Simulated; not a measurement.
# ε₂ of KZnF₃: r²SCAN, LDA and PBEsol compared

KZnF₃ (space group Pm3̄m, No. 221), a = 4.050 Å. The same cell was run with r²SCAN, LDA and PBEsol on 8 × 8 × 8 k-points with the bands interpolated in between, for independent particles. The plot shows ε₂.

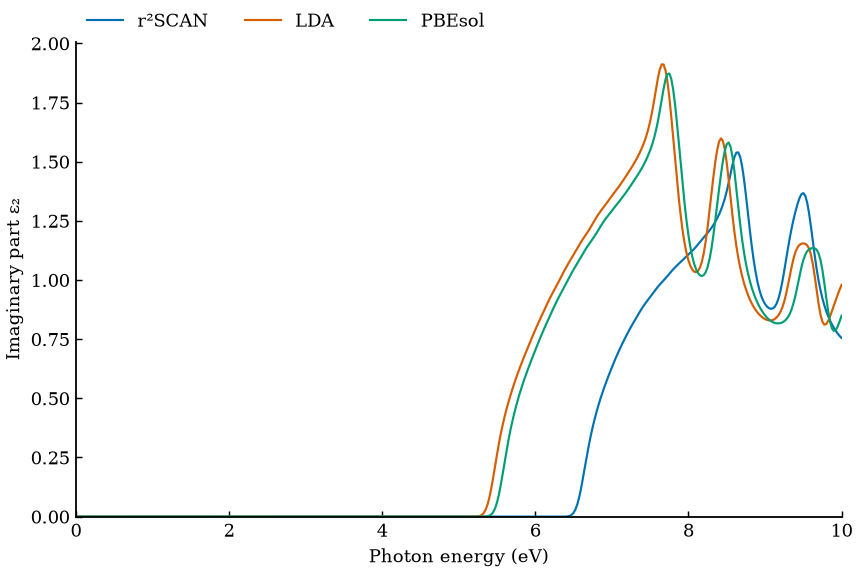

| functional | smallest vertical gap (eV) | ε∞ |
| --- | --- | --- |
| r²SCAN | 6.59 | 2.30 |
| LDA | 5.42 | 2.55 |
| PBEsol | 5.54 | 2.51 |

r²SCAN opens the widest vertical gap, 6.59 eV, 1.17 eV more than LDA, and has the lowest ε∞. The attraction between electron and hole is left out; with a gap this wide it binds excitons that shape the first part of a measured spectrum. Local fields are left out. With r²SCAN the smallest gap of all, 4.63 eV, is indirect; the weak absorption that sets in there needs phonons and is missing here. All of these functionals as a rule give too small a gap.

Values given without a source come from calculations.

What the underlying runs cost (SCF, optical response and bands, KZnF3, 5 atoms, k-mesh 6×6×6, dense mesh 8×8×8), all on 4 threads of Intel Xeon at 2.50GHz (Skylake/Cascade Lake), shared host:

| level | cutoff | wall time |
| --- | --- | --- |
| PBEsol | 420 eV | 30 s |
| LDA | 420 eV | 30 s |
| r2SCAN | 500 eV | 43 s |
